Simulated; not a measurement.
**MgTi: a listed cell, distorted in several ways**

Aim: see how energy, forces, stress and gap of MgTi answer to moves of single atoms, further strains and shifts, distortions that keep the symmetry, other functionals. Nothing is relaxed unless a step says so.

Program: an electronic-structure code. Level of theory: DFT PBEsol, scalar-relativistic, plane waves, PAW. These are calculated values, not measurements.

### 1 Starting point

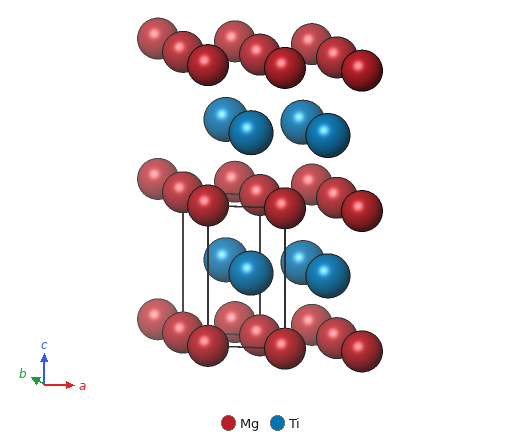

Start, viewed slightly off an axis; magnesium red, titanium blue. 2×2×2 cells are drawn. Atoms on the faces are drawn again on the opposite ones.

Coordinates:

```
CELL_PARAMETERS angstrom
2.89434 0.00000 0.00000
-1.44717 2.50657 0.00000
0.00000 0.00000 5.25892
ATOMIC_POSITIONS crystal
Mg 0.00000 0.00000 0.00000
Ti 0.66667 0.33333 0.50000
```

The structure comes from the Materials Project (structure only).

### 2 A change within the space group

Against the listed cell: strain xx, yy, zz, yz, xz, xy = -1.9, -1.9, -7.9, +0.0, +0.0, +0.0 %.

input.yaml reads:

```yaml
crystal:
  lattice:
    - [2.8393795505, 0.0, 0.0]
    - [-1.4196897752, 2.4589748217, 0.0]
    - [0.0, 0.0, 4.8435188302]
  atoms:
    - { symbol: Mg, position: [0.0, 0.0, 0.0] }
    - { symbol: Ti, position: [0.66666667, 0.33333333, 0.5] }
basis:
  ecutwfc: 420
kpoints:
  mp_grid: { grid: [18, 18, 8] }
hamiltonian:
  xc: pbesol
scf:
  occupations: { method: gaussian, width: 0.1 }
output:
  forces: true
  stress: true
  eigenvalues: true
```

The run is started by

```sh
> dft run input.yaml --threads 1 --pin off --max-ram 1331MiB --backend cpu --events-out ev --progress --plain --runs-dir out
```

What it wrote:

```text
Warning: RAYON_NUM_THREADS=1 ignored (pool sized by the plan → 1); use --threads N
Engine: dft, x86_64-unknown-linux-gnu
Pseudopotentials: kind: paw
Pseudopotential: Mg, paw, valence charge 10, recommended cutoff 420 eV (normal), Mg.paw
Pseudopotential: Ti, paw, valence charge 12, recommended cutoff 420 eV (normal), Ti.paw
Functional definition: PBEsol
  exchange = pbesol_x
  correlation = pbesol_c
Crystal: 2 atoms, lattice volume = 33.817 Å³
Basis set: ecut = 420 eV, 665 PW (Γ), exchange–correlation on 40×40×72 points (8 copies of the dense FFT grid, shifted against one another)
Bands: 15, of which v1, the nominal top of the filled ones, is band 11 counted from 1 (10 counted from 0)
Symmetry: 12 space group operations
Space group: P-6m2 (ITA 187), of the structure as read, at distance tolerance 3.2e-5 Å
k-points: 185 of 2592 (time reversal used)
Non-local potential: Mg, projectors of the file, l = 0: 3, l = 1: 2, l = 2: 1
Non-local potential: Ti, projectors of the file, l = 0: 3, l = 1: 2, l = 2: 3, l = 3: 1
PAW form: soft (Blöchl's): semilocal exchange-correlation on the pseudo side does not see the compensation charge
PAW frozen core: Mg, regenerated for the run's functional, and the local potential with it (the file was generated under x = pbe(κ = 0.804, μ = 0.2195149727645171), c = pbe(β = 0.06672455060314922))
PAW frozen core: Ti, regenerated for the run's functional, and the local potential with it (the file was generated under x = pbe(κ = 0.804, μ = 0.2195149727645171), c = pbe(β = 0.06672455060314922))
PAW one-centre angular grid: Mg, 110 points (default); XC on 64 Gauss nodes
PAW one-centre angular grid: Ti, 590 points (default); XC on 64 Gauss nodes
Initial density: superposition of atomic densities (neutral atoms: chi_scale 0, normalization atom), corrected by the library's trained network
Initial wavefunctions: pseudopotential atomic-orbital guess
Functional: x = pbesol(κ = 0.804, μ = 0.12345679012345678), c = pbesol(β = 0.046)
SCF iter   1: F=—  HF=-4385.387409 eV  |F-HF|=—  |Δ(HF+E_count)|=         —  Δρ=4.07e-3  dr2=6.48e-3  ethr=1.77e-3  ⟨swp⟩=5.0  Hψ=12417  notcnv=0
preconditioner: auto → none  [metal: Δε(μ)=0.011 eV  Ē_g=3.968 eV  σ=0.100 eV  W_gap=0.06  n_scr=2 (ndim 8)  ℏωp=15.6 eV  f_vac=0.000  D(μ)=2.21/eV (n_scr^D=22)  sad-step TF]
SCF iter   2: F=—  HF=-4385.385566 eV  |F-HF|=—  |Δ(HF+E_count)|=   1.84e-3  Δρ=2.50e-3  dr2=4.09e-3  ethr=2.95e-5  ⟨swp⟩=2.0  Hψ=5306  notcnv=0
SCF iter   3: F=—  HF=-4385.384773 eV  |F-HF|=—  |Δ(HF+E_count)|=   7.93e-4  Δρ=5.11e-4  dr2=1.97e-4  ethr=1.86e-5  ⟨swp⟩=2.0  Hψ=3386  notcnv=0
SCF iter   4: F=—  HF=-4385.384752 eV  |F-HF|=—  |Δ(HF+E_count)|=   2.10e-5  Δρ=2.56e-4  dr2=4.93e-5  ethr=8.96e-7  ⟨swp⟩=2.0  Hψ=3602  notcnv=0
SCF iter   5: F=—  HF=-4385.384736 eV  |F-HF|=—  |Δ(HF+E_count)|=   1.58e-5  Δρ=6.84e-5  dr2=4.53e-6  ethr=2.24e-7  ⟨swp⟩=1.7  Hψ=3021  notcnv=0
SCF iter   6: F=—  HF=-4385.384736 eV  |F-HF|=—  |Δ(HF+E_count)|=   6.28e-7  Δρ=1.98e-5  dr2=3.53e-7  ethr=2.06e-8  ⟨swp⟩=1.9  Hψ=3116  notcnv=0
SCF iter   7: F=-4385.384736 eV  HF=-4385.384736 eV  |F-HF|=7.91e-9  |Δ(HF+E_count)|=   5.13e-8  Δρ=3.19e-6  dr2=9.94e-9  ethr=4.55e-10  ⟨swp⟩=4.2  Hψ=9010  notcnv=0
SCF 1 converged in 7 iterations: F = -4385.384736 eV  dr2 = 9.94e-9
SCF converged after 7 iterations
Free energy (F): -4385.384736 eV
Harris-Foulkes:  -4385.384736 eV  (|F-HF|=7.91e-9)
Internal energy: -4385.373819 eV  (E = F + TS)
E sigma→0 (E₀):  -4385.379277 eV
Entropy (-TS):   -0.010916 eV (-5.458 meV/atom)
Fermi energy:    10.742853 eV
--- Per-component energies (eV) ---
  E_band       = -480.921376
  E_kinetic    = 350.573772
  E_local      = -2313.047045  (includes V_loc(G=0)·N_el)
  E_nonlocal   = 106.764737
  E_hartree    = 865.268129
  E_xc         = -126.227587
  E_vxc        = -159.838279  (∫ρ·V_xc dr)
  E_paw        = -1303.196965  (= ΣΔE_a)
  E_vpaw       = -195.909647  (= ΣTr[D̂ρ^β])
  E_aug_tail   = 0.000118  (compensation charges beyond the density's cutoff)
  E_ewald      = -1965.707225
  E_core_change = 0.198247  (= ΣΔE_core)
  E_smearing   = -0.010916  (= −TS)
  E_closure    = -0.000000  (closes the sum)
  Σ components = -4385.384736   (vs F -4385.384736, Δ=0.00e0)
--- Forces (eV/Å), atoms counted from 1 ---
  atom   1  Mg    -0.00000000    -0.00000000     0.00000000
  atom   2  Ti     0.00000000     0.00000000     0.00000000
  max |Σ_I F_I| component: 4.74e-17 eV/Å
--- Stress (GPa, compression-positive) ---
        4.994511      -0.000000       0.000000
       -0.000000       4.994511       0.000000
        0.000000       0.000000      14.612177
  P = ⅓ Tr σ = 8.2004 GPa (82.004 kbar)
--- Band table (eV; the first three rows and the last of 185) ---
  k-point 0: bands = ["-63.8022", "-45.5021", "-30.7215", "-30.7215", "-30.7092", "-21.9564", "-21.4871", "-21.4871", "3.6380", "8.5544", "9.8282", "12.0062", "12.0062", "13.5862", "13.5862"]
  k-point 1: bands = ["-63.8022", "-45.5021", "-30.7215", "-30.7215", "-30.7090", "-21.9571", "-21.4871", "-21.4871", "3.7474", "8.1270", "9.9976", "12.0064", "12.0064", "13.5814", "13.5814"]
  k-point 2: bands = ["-63.8022", "-45.5021", "-30.7215", "-30.7215", "-30.7085", "-21.9589", "-21.4871", "-21.4871", "4.0670", "7.2822", "10.2021", "12.0069", "12.0069", "13.5698", "13.5698"]
  k-point 184: bands = ["-63.7903", "-45.3782", "-30.7866", "-30.7857", "-30.6935", "-21.9376", "-21.9361", "-21.8417", "9.8378", "10.2031", "10.5091", "10.7013", "12.0302", "12.0738", "14.8936"]
```

It took 19 s on 1 thread of an x86-64 CPU, shared host; peak memory 0.41 GiB.

### 3 One atom moved

Against the listed cell: atom 1 (Mg) moved by 0.09 Å.

input.yaml reads:

```yaml
crystal:
  lattice:
    - [2.8943431265, 0.0, 0.0]
    - [-1.4471715632, 2.5065746748, 0.0]
    - [0.0, 0.0, 5.258921]
  atoms:
    - { symbol: Mg, position: [0.0042909161, 0.0134326738, -0.0158150313] }
    - { symbol: Ti, position: [0.66666667, 0.33333333, 0.5] }
basis:
  ecutwfc: 420
kpoints:
  mp_grid: { grid: [15, 15, 8] }
hamiltonian:
  xc: pbesol
scf:
  occupations: { method: gaussian, width: 0.1 }
output:
  forces: true
  stress: true
  eigenvalues: true
```

The run is started by

```sh
> dft run input.yaml --threads 1 --pin off --max-ram 1331MiB --backend cpu --events-out ev --progress --plain --runs-dir out
```

What it wrote:

```text
Warning: RAYON_NUM_THREADS=1 ignored (pool sized by the plan → 1); use --threads N
[... 7 set-up lines as earlier in the session ...]
Crystal: 2 atoms, lattice volume = 38.153 Å³
Basis set: ecut = 420 eV, 737 PW (Γ), exchange–correlation on 40×40×72 points (8 copies of the dense FFT grid, shifted against one another)
Bands: 15, of which v1, the nominal top of the filled ones, is band 11 counted from 1 (10 counted from 0)
Symmetry: 1 space group operations
Space group: P1 (ITA 1), of the structure as read, at distance tolerance 3.4e-5 Å
k-points: 901 of 1800 (time reversal used)
[... 10 set-up lines as earlier in the session ...]
SCF iter   1: F=—  HF=-4385.482313 eV  |F-HF|=—  |Δ(HF+E_count)|=         —  Δρ=3.62e-3  dr2=8.63e-3  ethr=1.77e-3  ⟨swp⟩=5.0  Hψ=60343  notcnv=0
preconditioner: auto → none  [metal: Δε(μ)=0.002 eV  Ē_g=3.663 eV  σ=0.100 eV  W_gap=0.01  n_scr=4 (ndim 8)  ℏωp=14.7 eV  f_vac=0.000  D(μ)=2.21/eV (n_scr^D=22)  sad-step TF]
SCF iter   2: F=—  HF=-4385.480479 eV  |F-HF|=—  |Δ(HF+E_count)|=   1.83e-3  Δρ=2.46e-3  dr2=6.20e-3  ethr=3.92e-5  ⟨swp⟩=2.0  Hψ=23462  notcnv=0
SCF iter   3: F=—  HF=-4385.479602 eV  |F-HF|=—  |Δ(HF+E_count)|=   8.77e-4  Δρ=7.72e-4  dr2=8.35e-4  ethr=2.82e-5  ⟨swp⟩=2.0  Hψ=16247  notcnv=0
SCF iter   4: F=—  HF=-4385.479477 eV  |F-HF|=—  |Δ(HF+E_count)|=   1.25e-4  Δρ=3.32e-4  dr2=1.42e-4  ethr=3.80e-6  ⟨swp⟩=2.0  Hψ=16307  notcnv=0
SCF iter   5: F=—  HF=-4385.479450 eV  |F-HF|=—  |Δ(HF+E_count)|=   2.73e-5  Δρ=1.17e-4  dr2=2.00e-5  ethr=6.45e-7  ⟨swp⟩=2.0  Hψ=16208  notcnv=0
SCF iter   6: F=—  HF=-4385.479432 eV  |F-HF|=—  |Δ(HF+E_count)|=   1.82e-5  Δρ=3.17e-5  dr2=4.75e-7  ethr=9.08e-8  ⟨swp⟩=2.0  Hψ=16885  notcnv=0
SCF iter   7: F=-4385.479432 eV  HF=-4385.479432 eV  |F-HF|=2.87e-9  |Δ(HF+E_count)|=   5.25e-8  Δρ=1.01e-5  dr2=3.48e-8  ethr=4.55e-10  ⟨swp⟩=5.5  Hψ=56990  notcnv=0
SCF 1 converged in 7 iterations: F = -4385.479432 eV  dr2 = 3.48e-8
SCF converged after 7 iterations
Free energy (F): -4385.479432 eV
Harris-Foulkes:  -4385.479432 eV  (|F-HF|=2.87e-9)
Internal energy: -4385.468384 eV  (E = F + TS)
E sigma→0 (E₀):  -4385.473908 eV
Entropy (-TS):   -0.011048 eV (-5.524 meV/atom)
Fermi energy:    9.289268 eV
--- Per-component energies (eV) ---
  E_band       = -516.687225
  E_kinetic    = 346.973403
  E_local      = -2441.005959  (includes V_loc(G=0)·N_el)
  E_nonlocal   = 106.624747
  E_hartree    = 912.436638
  E_xc         = -124.666297
  E_vxc        = -157.755293  (∫ρ·V_xc dr)
  E_paw        = -1303.354844  (= ΣΔE_a)
  E_vpaw       = -196.396147  (= ΣTr[D̂ρ^β])
  E_aug_tail   = 0.000108  (compensation charges beyond the density's cutoff)
  E_ewald      = -1882.674426
  E_core_change = 0.198247  (= ΣΔE_core)
  E_smearing   = -0.011048  (= −TS)
  E_closure    = 0.000000  (closes the sum)
  Σ components = -4385.479432   (vs F -4385.479432, Δ=0.00e0)
--- Forces (eV/Å), atoms counted from 1 ---
  atom   1  Mg     0.00611721    -0.02589447     0.30494095
  atom   2  Ti    -0.00611710     0.02589401    -0.30497435
  max |Σ_I F_I| component: 3.34e-5 eV/Å
--- Stress (GPa, compression-positive) ---
       -1.310353      -0.056413       0.012207
       -0.056413      -1.877571      -0.052227
        0.012207      -0.052228      -1.948769
  P = ⅓ Tr σ = -1.7122 GPa (-17.122 kbar)
--- Band table (eV; the first three rows and the last of 901) ---
  k-point 0: bands = ["-65.5700", "-47.1827", "-32.4977", "-32.4974", "-32.4703", "-23.6182", "-23.2092", "-23.2090", "2.5569", "6.9607", "7.9628", "10.4355", "10.4370", "11.8996", "11.9056"]
  k-point 1: bands = ["-65.5700", "-47.1827", "-32.4977", "-32.4974", "-32.4702", "-23.6184", "-23.2092", "-23.2090", "2.6459", "6.5056", "8.2228", "10.4356", "10.4372", "11.8976", "11.9033"]
  k-point 2: bands = ["-65.5700", "-47.1827", "-32.4977", "-32.4974", "-32.4701", "-23.6189", "-23.2092", "-23.2090", "2.9051", "5.7153", "8.5123", "10.4358", "10.4375", "11.8926", "11.8979"]
  k-point 900: bands = ["-65.5623", "-47.0989", "-32.5676", "-32.5165", "-32.4602", "-23.7129", "-23.5391", "-23.3415", "6.7570", "8.0561", "8.5491", "9.6046", "11.1683", "12.2388", "12.7363"]
```

It took 99 s on 1 thread of an x86-64 CPU, shared host; peak memory 0.82 GiB.

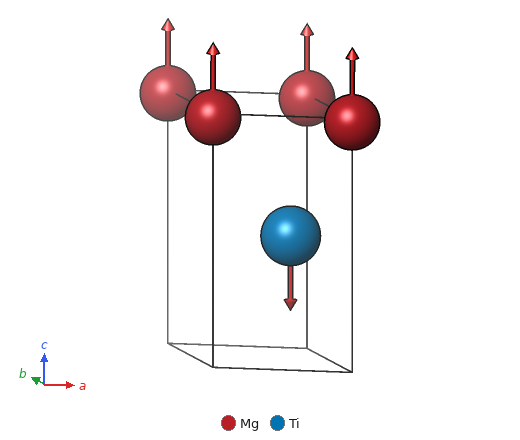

The distorted cell with the forces as red arrows; the longest stands for 0.31 eV/Å.

### 4 A distortion that keeps the symmetry

The change: strain xx, yy, zz, yz, xz, xy = -2.1, -2.1, -5.1, +0.0, +0.0, +0.0 %.

input.yaml reads:

```yaml
crystal:
  lattice:
    - [2.8334750905, 0.0, 0.0]
    - [-1.4167375452, 2.4538614094, 0.0]
    - [0.0, 0.0, 4.9905582614]
  atoms:
    - { symbol: Mg, position: [0.0, 0.0, 0.0] }
    - { symbol: Ti, position: [0.66666667, 0.33333333, 0.5] }
basis:
  ecutwfc: 420
kpoints:
  mp_grid: { grid: [18, 18, 8] }
hamiltonian:
  xc: pbesol
scf:
  occupations: { method: gaussian, width: 0.1 }
output:
  forces: true
  stress: true
  eigenvalues: true
```

The run is started by

```sh
> dft run input.yaml --threads 1 --pin off --max-ram 1331MiB --backend cpu --events-out ev --progress --plain --runs-dir out
```

What it wrote:

```text
Warning: RAYON_NUM_THREADS=1 ignored (pool sized by the plan → 1); use --threads N
[... 7 set-up lines as earlier in the session ...]
Crystal: 2 atoms, lattice volume = 34.699 Å³
Basis set: ecut = 420 eV, 677 PW (Γ), exchange–correlation on 40×40×72 points (8 copies of the dense FFT grid, shifted against one another)
Bands: 15, of which v1, the nominal top of the filled ones, is band 11 counted from 1 (10 counted from 0)
[... 1 set-up line as earlier in the session ...]
Space group: P-6m2 (ITA 187), of the structure as read, at distance tolerance 3.3e-5 Å
k-points: 185 of 2592 (time reversal used)
[... 10 set-up lines as earlier in the session ...]
SCF iter   1: F=—  HF=-4385.456338 eV  |F-HF|=—  |Δ(HF+E_count)|=         —  Δρ=3.97e-3  dr2=8.18e-3  ethr=1.77e-3  ⟨swp⟩=5.0  Hψ=12393  notcnv=0
preconditioner: auto → none  [metal: Δε(μ)=0.008 eV  Ē_g=3.927 eV  σ=0.100 eV  W_gap=0.04  n_scr=4 (ndim 8)  ℏωp=15.4 eV  f_vac=0.000  D(μ)=2.07/eV (n_scr^D=22)  sad-step TF]
SCF iter   2: F=—  HF=-4385.454530 eV  |F-HF|=—  |Δ(HF+E_count)|=   1.81e-3  Δρ=2.61e-3  dr2=5.61e-3  ethr=3.72e-5  ⟨swp⟩=2.1  Hψ=4973  notcnv=0
SCF iter   3: F=—  HF=-4385.453585 eV  |F-HF|=—  |Δ(HF+E_count)|=   9.45e-4  Δρ=6.09e-4  dr2=3.66e-4  ethr=2.55e-5  ⟨swp⟩=2.0  Hψ=3350  notcnv=0
SCF iter   4: F=—  HF=-4385.453536 eV  |F-HF|=—  |Δ(HF+E_count)|=   4.93e-5  Δρ=2.77e-4  dr2=5.93e-5  ethr=1.66e-6  ⟨swp⟩=2.2  Hψ=3584  notcnv=0
SCF iter   5: F=—  HF=-4385.453506 eV  |F-HF|=—  |Δ(HF+E_count)|=   2.95e-5  Δρ=6.52e-5  dr2=3.70e-6  ethr=2.70e-7  ⟨swp⟩=1.8  Hψ=3069  notcnv=0
SCF iter   6: F=—  HF=-4385.453506 eV  |F-HF|=—  |Δ(HF+E_count)|=   4.08e-7  Δρ=1.68e-5  dr2=2.00e-7  ethr=1.68e-8  ⟨swp⟩=1.9  Hψ=3128  notcnv=0
SCF iter   7: F=-4385.453506 eV  HF=-4385.453506 eV  |F-HF|=3.80e-9  |Δ(HF+E_count)|=   2.11e-8  Δρ=2.41e-6  dr2=5.22e-9  ethr=4.55e-10  ⟨swp⟩=4.2  Hψ=9089  notcnv=0
SCF 1 converged in 7 iterations: F = -4385.453506 eV  dr2 = 5.22e-9
SCF converged after 7 iterations
Free energy (F): -4385.453506 eV
Harris-Foulkes:  -4385.453506 eV  (|F-HF|=3.80e-9)
Internal energy: -4385.443295 eV  (E = F + TS)
E sigma→0 (E₀):  -4385.448400 eV
Entropy (-TS):   -0.010210 eV (-5.105 meV/atom)
Fermi energy:    10.428719 eV
--- Per-component energies (eV) ---
  E_band       = -488.860685
  E_kinetic    = 349.812018
  E_local      = -2341.449585  (includes V_loc(G=0)·N_el)
  E_nonlocal   = 106.742106
  E_hartree    = 875.756037
  E_xc         = -125.896170
  E_vxc        = -159.396628  (∫ρ·V_xc dr)
  E_paw        = -1303.262284  (= ΣΔE_a)
  E_vpaw       = -196.080282  (= ΣTr[D̂ρ^β])
  E_aug_tail   = 0.000119  (compensation charges beyond the density's cutoff)
  E_ewald      = -1947.343784
  E_core_change = 0.198247  (= ΣΔE_core)
  E_smearing   = -0.010210  (= −TS)
  E_closure    = 0.000000  (closes the sum)
  Σ components = -4385.453506   (vs F -4385.453506, Δ=0.00e0)
--- Forces (eV/Å), atoms counted from 1 ---
  atom   1  Mg    -0.00000000     0.00000000     0.00000000
  atom   2  Ti     0.00000000    -0.00000000     0.00000000
  max |Σ_I F_I| component: 1.73e-17 eV/Å
--- Stress (GPa, compression-positive) ---
        4.047530      -0.000000       0.000000
        0.000000       4.047530       0.000000
        0.000000       0.000000       8.265579
  P = ⅓ Tr σ = 5.4535 GPa (54.535 kbar)
--- Band table (eV; the first three rows and the last of 185) ---
  k-point 0: bands = ["-64.2189", "-45.8544", "-31.1384", "-31.1384", "-31.1206", "-22.2996", "-21.8307", "-21.8307", "3.3887", "8.1473", "9.2727", "11.6806", "11.6806", "13.2857", "13.2857"]
  k-point 1: bands = ["-64.2189", "-45.8544", "-31.1384", "-31.1384", "-31.1204", "-22.3001", "-21.8307", "-21.8307", "3.4903", "7.6990", "9.4887", "11.6807", "11.6807", "13.2823", "13.2823"]
  k-point 2: bands = ["-64.2189", "-45.8544", "-31.1384", "-31.1384", "-31.1201", "-22.3013", "-21.8308", "-21.8308", "3.7866", "6.8666", "9.7371", "11.6811", "11.6811", "13.2740", "13.2740"]
  k-point 184: bands = ["-64.2068", "-45.7279", "-31.2042", "-31.2035", "-31.1050", "-22.2878", "-22.2866", "-22.1831", "9.6287", "9.9676", "10.2235", "10.3926", "11.7161", "11.7536", "14.3340"]
```

Wall time 16 s (1 thread of an x86-64 CPU, shared host); peak memory 0.41 GiB.

### 5 A further run, with the input changed

input.yaml, as its differences from that of step 4:

```diff
@@ -16,5 +16,8 @@
   occupations: { method: gaussian, width: 0.1 }
+  max_iter: 100
 output:
   forces: true
+  eigenvalues: true
   stress: true
-  eigenvalues: true
+magnetization:
+  spin_polarized: "yes please"
```

The run is started by

```sh
> dft run input.yaml --threads 1 --pin off --max-ram 1331MiB --backend cpu --events-out ev --progress --plain --runs-dir out
```

What it wrote:

```text
Error: YAML parse error: error: line 23 column 19: invalid boolean (strict mode expects true/false)
  --> <input>:23:19
   |
21 |   stress: true
22 | magnetization:
23 |   spin_polarized: "yes please"
   |                   ^ invalid boolean (strict mode expects true/false)
```

Run time: 0.08 s. Hardware: 1 thread, shared host; peak memory 0.05 GiB.

### 6 Diagnosis

The program refused the input before any cycle. Its message: «line 23 column 19: invalid boolean (strict mode expects true/false)»

Look at the input: magnetization.spin_polarized is yes please. The parser can't turn the typed value into what the key holds.

What to do: delete magnetization.spin_polarized (the default then holds).

(Continued in part 2 of 2.)
